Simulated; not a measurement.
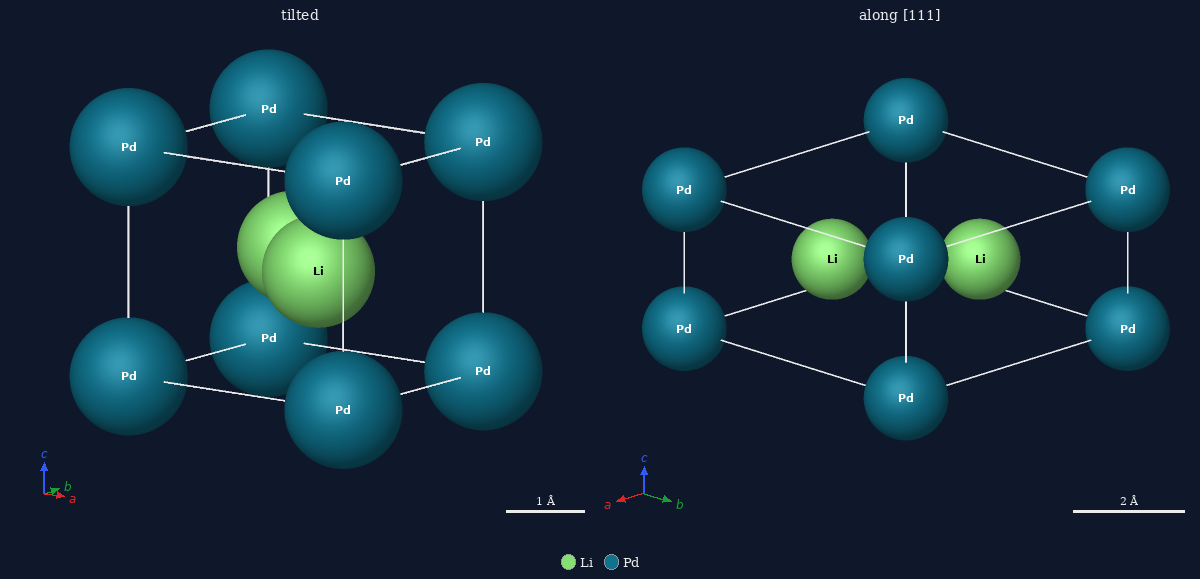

An orthographic spheres-only view of the structure, slightly off an axis and along [111]. One conventional unit cell is framed, with atoms on its boundary repeated.

What is this?

The stoichiometry is Li2Pd. Its lattice is primitive hexagonal, its space group P6/mmm (No. 191). The prototype is AlB₂ type. Atoms per cell: 3 (2 Li, 1 Pd).

The cell started as a structure as deposited in the Crystallography Open Database. Earlier steps of the study may have refined or changed the cell and positions. It was set up as input for a calculation with the program.

Timing: the r2SCAN single point behind this (3 atoms in its input) lasted 0.04 s of wall time on one thread (processor not recorded). The program was a development build.
